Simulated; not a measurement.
# X-ray emission from the valence band of HfSiO₄

Hafnon (HfSiO₄), tetragonal, space group I4₁/amd (No. 141), with a = 6.572 Å and c = 5.963 Å. Calculated with the PBE functional (a plane-wave cutoff of 420 eV and 6 × 6 × 6 k-points); the density of states was taken on 10 × 10 × 10 k-points. Each emission line was made from the density of states around the emitting atom, broadened by 0.3 eV (Gaussian, full width), by the core hole's lifetime and by 0.05 eV more for each eV of depth, for the lifetime of the hole that is left in the band, without transition matrix elements; energies count from the valence-band top, not from the core level.

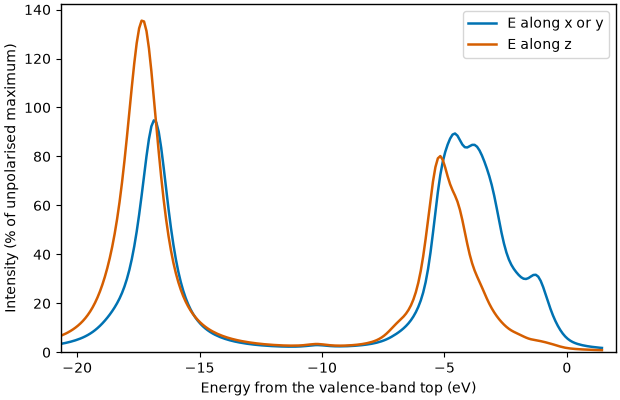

Peaks of over 60 % of a curve's maximum lie at −16.9, −4.6 and −3.8 eV with E along x or y; −17.4 eV with E along z. The Si K-beta line shows p states of Si, and light polarised along an axis picks the p orbitals that point along it. The difference between the curves is the anisotropy of these orbitals in the crystal.

Spin–orbit coupling is left out; with Hf it would split and shift some states.

Run time: 17 s on 4 threads of Intel Xeon Platinum 8559C (Emerald Rapids), shared host (SCF, bands and DOS, PBE, HfSiO4, 12 atoms, k-mesh 6×6×6, cutoff 420 eV, dense mesh 10×10×10).
